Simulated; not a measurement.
# Geometry relaxation, with input and output: Al$_{7}$In$_{8}$NiSb$_{16}$ (part 1 of 3)

The run: geometry relaxation of Al$_{7}$In$_{8}$NiSb$_{16}$ (defect cell, 32 atoms in the cell). Method and program: DFT PBE, scalar-relativistic, plane waves, PAW, spin-polarised.

The structure derives from a Materials Project entry. It belongs to a series of runs on one base structure; here: Ni on a Al site (a), charge +0, atoms relaxed at the host's cell, started again with a moment of 3 μB. Figures and captions count atoms from 1; the log counts them from 0 in places.

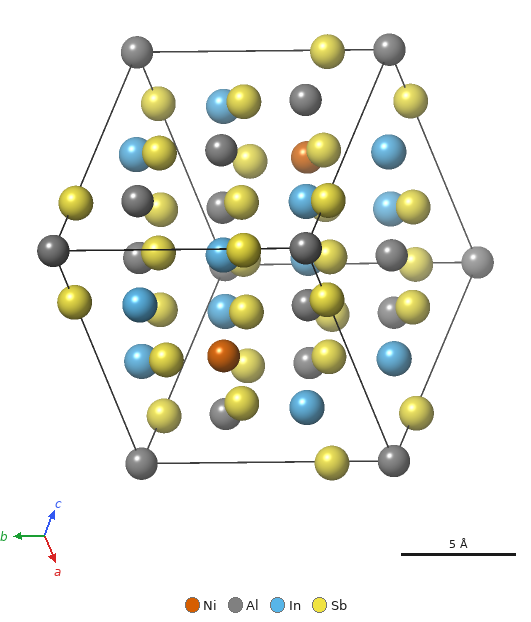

**Figure 1.** The starting structure (spheres-only view of the cell of the calculation, seen at an oblique angle). An atom can appear more than once, as a periodic image.

Input file:
```yaml
crystal:
  lattice:
    - [0.0, -9.0766373444, 6.430710872]
    - [-9.0766373444, 0.0, -6.430710872]
    - [9.0766373444, 0.0, -6.430710872]
  atoms:
    - { symbol: Ni, position: [0.50028702, 0.4998467607, 0.999731641], spin: 3.0 }
    - { symbol: Al, position: [1.0029227237, 0.7498555819, 0.2497032081] }
    - { symbol: Al, position: [0.5003355065, 0.7524495837, 0.7497151101] }
    - { symbol: Al, position: [0.5003113882, 0.2498365078, 0.2522539122] }
    - { symbol: Al, position: [1.0003669312, 0.4998712206, 0.4997379307] }
    - { symbol: Al, position: [1.0003944317, 0.9998812806, 0.9997224313] }
    - { symbol: Al, position: [0.5004395372, 0.999922402, 0.4997881322] }
    - { symbol: Al, position: [0.9978350013, 0.2473223037, 0.7472274727] }
    - { symbol: In, position: [0.2522062082, 0.0091467236, 0.7546435768] }
    - { symbol: In, position: [0.7484532649, 0.257333061, 0.0027974175] }
    - { symbol: In, position: [0.2522139886, 0.2547740373, 0.5088848356] }
    - { symbol: In, position: [0.2547442015, 0.7449049838, -0.0033137117] }
    - { symbol: In, position: [0.7459830128, -0.009404122, 0.2423071619] }
    - { symbol: In, position: [0.7484978465, 0.5029282483, 0.7571776836] }
    - { symbol: In, position: [0.2547205303, 0.4968138421, 0.2448162429] }
    - { symbol: In, position: [0.746031129, 0.7424613468, 0.4904934455] }
    - { symbol: Sb, position: [0.2516502844, 0.0068618483, 0.0101336696] }
    - { symbol: Sb, position: [0.7490450871, 0.2556488363, 0.2588795736] }
    - { symbol: Sb, position: [0.2620043342, 0.2784729967, 0.7782432179] }
    - { symbol: Sb, position: [0.2528336169, 0.7567353491, 0.2566294512] }
    - { symbol: Sb, position: [0.7479992424, 0.0042955614, 0.5041663501] }
    - { symbol: Sb, position: [0.7386570649, 0.516883009, 0.0167230302] }
    - { symbol: Sb, position: [0.2516495307, 0.5103170079, 0.5067865547] }
    - { symbol: Sb, position: [0.7490577909, 0.7590061962, 0.7555394656] }
    - { symbol: Sb, position: [0.5003566909, 0.9954647014, 0.7429035759] }
    - { symbol: Sb, position: [0.9969366412, 0.2407420421, 0.989336099] }
    - { symbol: Sb, position: [0.5003919178, 0.2430357528, 0.4952875403] }
    - { symbol: Sb, position: [0.5003677688, 0.7211893923, 0.9827129484] }
    - { symbol: Sb, position: [1.0036699944, 0.9927525018, 0.2438945295] }
    - { symbol: Sb, position: [0.9970004708, 0.4894242411, 0.7405977954] }
    - { symbol: Sb, position: [0.5003910676, 0.4828989676, 0.2211222199] }
    - { symbol: Sb, position: [1.0037393155, 0.7441036238, 0.4926516052] }
  host:
    lattice:
      - [4.5383186722, 0.0, 0.0]
      - [0.0, 4.5383186722, 0.0]
      - [0.0, 0.0, 6.430710872]
    atoms:
      - { symbol: Al, position: [0.0, 0.0, 0.0] }
      - { symbol: In, position: [0.5, 0.5, 0.5] }
      - { symbol: Sb, position: [0.0, 0.5, 0.2323865338] }
      - { symbol: Sb, position: [0.5, 0.0, 0.7676134662] }
basis:
  ecutwfc: 420
  xc_grid: 2
kpoints:
  mp_grid: { grid: [2, 2, 2], shift: [0.5, 0.5, 0.5] }
hamiltonian:
  xc: pbe
scf:
  occupations: { method: gaussian, width: 0.02 }
output:
  forces: true
  stress: false
  eigenvalues: true
  populations: true
  charged_corrections:
    defect_position: [0.5, 0.5, 1.0]
    epsilon: [[18.0148, 0.0, 0.0], [0.0, 18.0148, 0.0], [0.0, 0.0, 16.9512]]
  write_density: true
  write_potential: true
  elf: true
  volumetric_format: npy
magnetization:
  spin_polarized: true
relax:
  adjacent_minimum: "off"
  f_tol: 0.025
  max_steps: 45
```

Launch command:
```bash
dft run input.yaml --threads 4 --pin off --max-ram 10240MiB --backend cpu --events-out ev --progress --plain --runs-dir out
```

The program's output:
```
Warning: where an SCF of this run starts from atoms to list the orders of its open shells, Ni (site 0, from 0) starts with 2.00 μB on its 3d shell, in the place of the 3.00 μB that the deck gives it: its open shells can hold no more by Hund's first rule. To start from spheres of the given moment, type scf.initial_density.shell_occupations: []
Engine: dft, aarch64-unknown-linux-gnu
Pseudopotentials: kind: paw
Pseudopotential: Ni, paw, valence charge 18, recommended cutoff 420 eV (normal), Ni.paw
Pseudopotential: Al, paw, valence charge 3, recommended cutoff 420 eV (normal), Al.paw
Pseudopotential: In, paw, valence charge 13, recommended cutoff 420 eV (normal), In.paw
Pseudopotential: Sb, paw, valence charge 15, recommended cutoff 420 eV (normal), Sb.paw
Functional definition: PBE
  parameter kappa = 0.804
  parameter beta = 0.06672455060314922
  exchange = pbe_x(kappa = kappa, mu = beta*pi^2/3)
  correlation = pbe_c(beta = beta)
Crystal: 32 atoms, lattice volume = 1059.593 Å³
Basis set: ecut = 420 eV, 20833 PW (Γ), exchange–correlation on 150×150×150 points (8 copies of the dense FFT grid, shifted against one another)
Bands: 232, of which v1, the nominal top of the filled ones, is band 192 counted from 1 (191 counted from 0)
Symmetry: 1 space group operations
Space group: P1 (ITA 1), of the structure as read, at distance tolerance 1.0e-4 Å
Magnetic group: BNS 1.1 (UNI 1), of the structure as read, at distance tolerance 1.0e-4 Å
k-points: 4 of 8 (time reversal used)
Non-local potential: Ni, projectors of the file, l = 0: 3, l = 1: 2, l = 2: 3, l = 3: 1
Non-local potential: Al, projectors of the file, l = 0: 2, l = 1: 2, l = 2: 1
Non-local potential: In, projectors of the file, l = 0: 2, l = 1: 2, l = 2: 2, l = 3: 2
Non-local potential: Sb, projectors of the file, l = 0: 2, l = 1: 2, l = 2: 2, l = 3: 2
PAW form: soft (Blöchl's): semilocal exchange-correlation on the pseudo side does not see the compensation charge
PAW one-centre angular grid: Ni, 590 points (default); XC on 64 Gauss nodes
PAW one-centre angular grid: Al, 110 points (default); XC on 64 Gauss nodes
PAW one-centre angular grid: In, 590 points (default); XC on 64 Gauss nodes
PAW one-centre angular grid: Sb, 590 points (default); XC on 64 Gauss nodes
Initial density: superposition of atomic densities (chi_scale 0.1, normalization cell)
Starting moments: Σ|m| = 3 μB on 1 of 32 sites
Initial wavefunctions: pseudopotential atomic-orbital guess
Functional: x = pbe(κ = 0.804, μ = 0.2195149727645171), c = pbe(β = 0.06672455060314922)
iter 1 solved again at ethr=2.06e-3 eV; its pass at ethr=3.10e-3 eV (dr2=7.89e0 eV) is discarded
SCF iter   1: F=—  HF=-158138.984933 eV  |F-HF|=—  |Δ(HF+E_count)|=         —  Δρ=1.60e-2 (↑1.26e-2 ↓1.60e-2)  dr2=7.92e0  dr2_m=5.88e-1  M=2.818 μB ∫|m|=2.822 μB  β_m=0.30  ethr=2.06e-3  ⟨swp⟩=2.5  Hψ=9050  notcnv=0
Mixer restart at iter 1: flushing history
preconditioner: auto → Kerker (q_TF=auto, 2.303 Å⁻¹)  [metal: Δε(μ)=0.018 eV  Ē_g=10.663 eV  σ=0.020 eV  W_gap=0.45  n_scr=224 (ndim 8)  ℏωp=16.7 eV  f_vac=0.004  D(μ)=16.00/eV (n_scr^D=78)]
spin=Collinear: Kerker preconditioning applied to the charge; magnetization (m = ρ↑ − ρ↓) channel mixes plain (no charge-response kernel on spin).
SCF iter   2: F=—  HF=-158139.169412 eV  |F-HF|=—  |Δ(HF+E_count)|=   1.84e-1  Δρ=1.33e-2 (↑1.05e-2 ↓1.33e-2)  dr2=5.27e0  dr2_m=4.90e-1  M=2.634 μB ∫|m|=2.641 μB  β_m=0.56  ethr=2.06e-3  ⟨swp⟩=2.0  Hψ=2142  notcnv=0
preconditioner: auto → Resta (q_TF=auto, 2.303 Å⁻¹)  ε∞=3.4  [insulator: Δε(μ)=0.059 eV  Ē_g=10.745 eV  σ=0.020 eV  W_gap=0.63  n_scr=224 (ndim 8)  ℏωp=16.7 eV  f_vac=0.005  D(μ)=19.14/eV (n_scr^D=86)  ε∞_Penn≈3.4]
spin=Collinear: Resta preconditioning applied to the charge; magnetization (m = ρ↑ − ρ↓) channel mixes plain (no charge-response kernel on spin).
SCF iter   3: F=—  HF=-158139.566026 eV  |F-HF|=—  |Δ(HF+E_count)|=   3.97e-1  Δρ=4.49e-3 (↑4.49e-3 ↓4.40e-3)  dr2=2.94e-1  dr2_m=1.54e-1  M=2.000 μB ∫|m|=2.027 μB  β_m=0.75  ethr=1.38e-3  ⟨swp⟩=3.0  Hψ=2559  notcnv=0  defer=268
SCF iter   4: F=—  HF=-158139.662637 eV  |F-HF|=—  |Δ(HF+E_count)|=         —  Δρ=3.65e-3 (↑2.13e-3 ↓3.65e-3)  dr2=7.01e-2  dr2_m=7.79e-2  M=1.738 μB ∫|m|=1.759 μB  β_m=0.75  ethr=7.69e-5  ⟨swp⟩=3.0  Hψ=3233  notcnv=0  defer=268
Mixer restart at iter 4: flushing history
SCF iter   5: F=—  HF=-158139.697516 eV  |F-HF|=—  |Δ(HF+E_count)|=   3.49e-2  Δρ=4.42e-3 (↑4.42e-3 ↓2.64e-3)  dr2=4.15e-1  dr2_m=1.61e-2  M=1.556 μB ∫|m|=1.585 μB  β_m=0.48  ethr=1.83e-5  ⟨swp⟩=3.0  Hψ=3637  notcnv=0  defer=268  recentre
SCF iter   6: F=—  HF=-158139.710994 eV  |F-HF|=—  |Δ(HF+E_count)|=   1.35e-2  Δρ=5.69e-3 (↑7.90e-4 ↓5.69e-3)  dr2=3.07e-1  dr2_m=7.68e-2  M=1.503 μB ∫|m|=1.531 μB  β_m=0.13  ethr=1.83e-5  ⟨swp⟩=3.4  Hψ=4010  notcnv=0  defer=262
SCF iter   7: F=—  HF=-158139.676410 eV  |F-HF|=—  |Δ(HF+E_count)|=   3.46e-2  Δρ=1.47e-3 (↑1.47e-3 ↓1.22e-3)  dr2=3.54e-3  dr2_m=1.71e-2  M=1.502 μB ∫|m|=1.531 μB  β_m=0.36  ethr=1.83e-5  ⟨swp⟩=3.0  Hψ=3523  notcnv=0  defer=262
SCF iter   8: F=—  HF=-158139.681846 eV  |F-HF|=—  |Δ(HF+E_count)|=   5.44e-3  Δρ=5.42e-4 (↑5.42e-4 ↓3.98e-4)  dr2=5.78e-4  dr2_m=2.01e-3  M=1.498 μB ∫|m|=1.522 μB  β_m=0.41  ethr=9.24e-7  ⟨swp⟩=3.0  Hψ=3693  notcnv=0  defer=262
SCF iter   9: F=—  HF=-158139.681770 eV  |F-HF|=—  |Δ(HF+E_count)|=   7.62e-5  Δρ=1.20e-4 (↑1.20e-4 ↓7.85e-5)  dr2=1.85e-4  dr2_m=6.08e-5  M=1.498 μB ∫|m|=1.523 μB  β_m=0.70  ethr=1.51e-7  ⟨swp⟩=2.0  Hψ=3467  notcnv=0  defer=262
SCF iter  10: F=—  HF=-158139.682062 eV  |F-HF|=—  |Δ(HF+E_count)|=   2.93e-4  Δρ=5.57e-5 (↑2.78e-5 ↓5.57e-5)  dr2=7.91e-5  dr2_m=2.61e-6  M=1.499 μB ∫|m|=1.523 μB  β_m=0.73  ethr=4.82e-8  ⟨swp⟩=2.0  Hψ=2396  notcnv=0  defer=262
SCF iter  11: F=—  HF=-158139.682094 eV  |F-HF|=—  |Δ(HF+E_count)|=   3.17e-5  Δρ=1.05e-5 (↑7.62e-6 ↓1.05e-5)  dr2=8.48e-7  dr2_m=7.17e-7  M=1.499 μB ∫|m|=1.523 μB  β_m=0.80  ethr=2.06e-8  ⟨swp⟩=2.0  Hψ=2888  notcnv=0  defer=262
SCF iter  12: F=—  HF=-158139.682096 eV  |F-HF|=—  |Δ(HF+E_count)|=   1.66e-6  Δρ=2.90e-5 (↑3.19e-6 ↓2.90e-5)  dr2=9.08e-6  dr2_m=2.04e-6  M=1.499 μB ∫|m|=1.523 μB  β_m=0.80  ethr=2.21e-10  ⟨swp⟩=15.5  Hψ=16731  notcnv=0
SCF iter  13: F=—  HF=-158139.682096 eV  |F-HF|=—  |Δ(HF+E_count)|=   3.79e-7  Δρ=1.65e-5 (↑4.41e-6 ↓1.65e-5)  dr2=4.30e-6  dr2_m=3.65e-7  M=1.499 μB ∫|m|=1.523 μB  β_m=0.77  ethr=2.21e-10  ⟨swp⟩=10.0  Hψ=11524  notcnv=0
SCF iter  14: F=-158139.682096 eV  HF=-158139.682096 eV  |F-HF|=1.31e-9  |Δ(HF+E_count)|=   1.78e-7  Δρ=4.34e-7 (↑4.34e-7 ↓3.27e-7)  dr2=4.59e-9  dr2_m=1.06e-10  M=1.499 μB ∫|m|=1.523 μB  ethr=2.21e-10  ⟨swp⟩=10.4  Hψ=11507  notcnv=0
SCF 1 converged in 14 iterations: F = -158139.682096 eV  dr2 = 4.59e-9
  greatest PAW one-centre occupation: 1.001 electrons in one spin orbital (limit 2), on the Ni atom at site 0 (counted from 0), in its partial waves of l = 1
relax step   1: F+E_penalty+E_count = -158139.68209602 eV  Δ(F+E_penalty+E_count) = +0.000e0 eV  max|allowed force component| = 1.544e-2 eV/Å  Δτ_max = 0.0000 Å  (14 SCF iters, dr2 threshold 1.56e-5 eV, accepted)
Initial density: handed on by an earlier stage of this run
Starting moments: Σ|m| = 3 μB on 1 of 32 sites; this step starts from the density that it was given
Initial wavefunctions: those handed on with the density
iter 1 solved again at ethr=1.00e-12 eV; its pass at ethr=3.10e-3 eV (dr2=2.65e-9 eV) is discarded
SCF iter   1: F=—  HF=-158139.682096 eV  |F-HF|=—  |Δ(HF+E_count)|=         —  Δρ=4.13e-7 (↑4.13e-7 ↓1.89e-7)  dr2=2.60e-9  dr2_m=2.92e-10  M=1.499 μB ∫|m|=1.523 μB  β_m=0.65  ethr=1.00e-12  ⟨swp⟩=2.0  Hψ=5774  notcnv=0
preconditioner: auto → Resta (q_TF=auto, 2.303 Å⁻¹)  ε∞=3.4  [insulator: Δε(μ)=0.085 eV  Ē_g=10.867 eV  σ=0.020 eV  W_gap=1.00  n_scr=224 (ndim 8)  ℏωp=16.7 eV  f_vac=0.062  D(μ)=0.33/eV (n_scr^D=0)  ε∞_Penn≈3.4]
spin=Collinear: Resta preconditioning applied to the charge; magnetization (m = ρ↑ − ρ↓) channel mixes plain (no charge-response kernel on spin).
SCF iter   2: F=-158139.682096 eV  HF=-158139.682096 eV  |F-HF|=1.64e-8  |Δ(HF+E_count)|=   1.46e-9  Δρ=9.55e-7 (↑3.50e-7 ↓9.55e-7)  dr2=1.67e-8  dr2_m=9.71e-10  M=1.499 μB ∫|m|=1.523 μB  ethr=1.00e-12  ⟨swp⟩=5.0  Hψ=9160  notcnv=0
SCF 2 converged in 2 iterations: F = -158139.682096 eV  dr2 = 1.67e-8
relax step   2: F+E_penalty+E_count = -158139.68209601 eV  Δ(F+E_penalty+E_count) = +1.350e-8 eV  max|allowed force component| = 1.545e-2 eV/Å  Δτ_max = 0.0000 Å  (2 SCF iters, accepted)
```

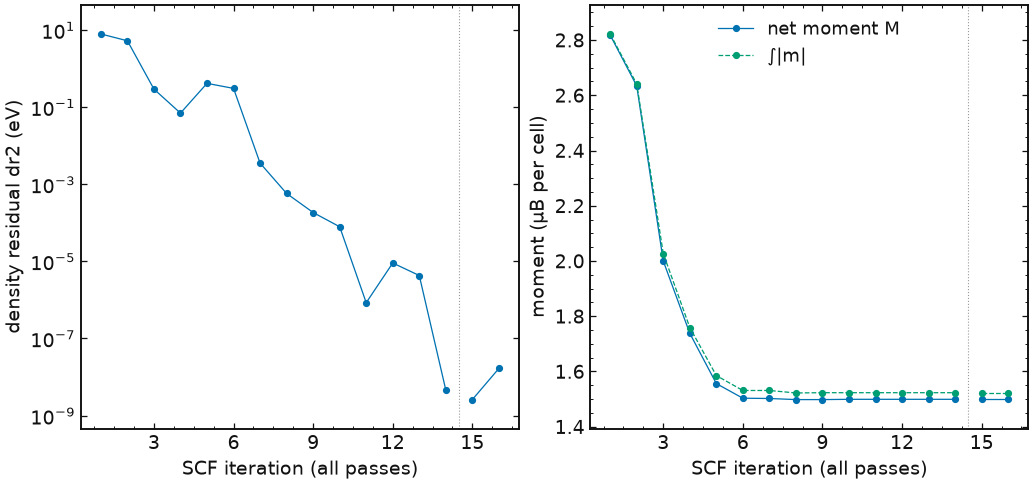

**Figure 2.** Convergence of the self-consistent field: density residual dr2 and magnetic moment against the SCF iteration. The dotted lines part the SCF passes of the relaxation: geometry steps, rejected trials and re-solves on a re-selected basis. The passes take 14 and 2 iterations. The net moment goes from 2.8 to 1.5 μB per cell.

```
SCF converged after 2 iterations
Magnetization: 1.4987 μB (192.2493 up, 190.7507 down)
Absolute magnetization: 1.5264 μB (∫|ρ↑−ρ↓|, with the PAW one-centre terms)
Spin contamination: 0.0104 ħ² per cell (⟨S²⟩ above its minimum at these occupations)
Per-site moments (μB) at R_I (Å): [(0.5029355505246582, 1.0440334882269238), (0.010758785537035185, 1.1225657759406036), (0.010738544892004036, 1.1225559511788594), (0.010726148633678856, 1.1225662173291813), (0.0016982738028848378, 1.12690957709562), (0.0016967461357840312, 1.126931840249704), (0.006553510039040662, 1.1226261890053346), (0.010736319815502274, 1.1225968093292016), (0.007290032357465982, 1.176698697347158), (0.007293576263360073, 1.1767408156212542), (0.00725630031705431, 1.1766647536447399), (0.007312478696972473, 1.176700817251933), (0.007270479185332686, 1.1767046829791825), (0.007269799889203866, 1.1766982492301898), (0.007311586434207738, 1.1767368287498603), (0.007261977940985957, 1.176715926051757), (0.011991881930223637, 1.1225662173291813), (0.011972238356153833, 1.122586650937469), (0.03133521876078748, 1.044245207456391), (0.015218662048726156, 1.122726318790871), (0.01520358081045908, 1.1226859795931428), (0.03143800408568345, 1.044197969030626), (0.011984194271406966, 1.1225559511788594), (0.011964511427888177, 1.1226179729091532), (0.01518271601713049, 1.1226261890053346), (0.011997254012781294, 1.1226424933593773), (0.015176074097655241, 1.1226322877770858), (0.03136017132251773, 1.0440334882269238), (0.011957966221543413, 1.1225657759406036), (0.011988615241974048, 1.1225968093292016), (0.031297918674464624, 1.044091619794317), (0.011972423412169518, 1.1226077669321752)]
Free energy (F): -158139.682096 eV
Harris-Foulkes:  -158139.682096 eV  (|F-HF|=1.64e-8)
Internal energy: -158139.682031 eV  (E = F + TS)
E sigma→0 (E₀):  -158139.682063 eV
Entropy (-TS):   -0.000065 eV (-0.002 meV/atom)
Fermi energy:    6.263883 eV
--- Per-component energies (eV) ---
  E_band       = -4419.034849
  E_kinetic    = 5678.215893
  E_local      = -49404.802336  (includes V_loc(G=0)·N_el)
  E_nonlocal   = 9457.349955
  E_hartree    = 21703.236180
  E_xc         = -4282.846913
  E_vxc        = -2623.433860  (∫ρ·V_xc dr)
  E_paw        = -111369.106469  (= ΣΔE_a)
  E_vpaw       = -10932.850088  (= ΣTr[D̂ρ^β])
  E_aug_tail   = 0.000681  (compensation charges beyond the density's cutoff)
  E_ewald      = -29921.729021
  E_smearing   = -0.000065  (= −TS)
  E_closure    = 0.000000  (closes the sum)
  Σ components = -158139.682096   (vs F -158139.682096, Δ=0.00e0)
```

Time and hardware: the PBE relaxation behind this (32 atoms in its input) took 5.3 min of wall time on 4 threads of Arm Neoverse V1, with a peak memory of 5 GiB. The machine was shared, so the time is rough. The program was a development build.
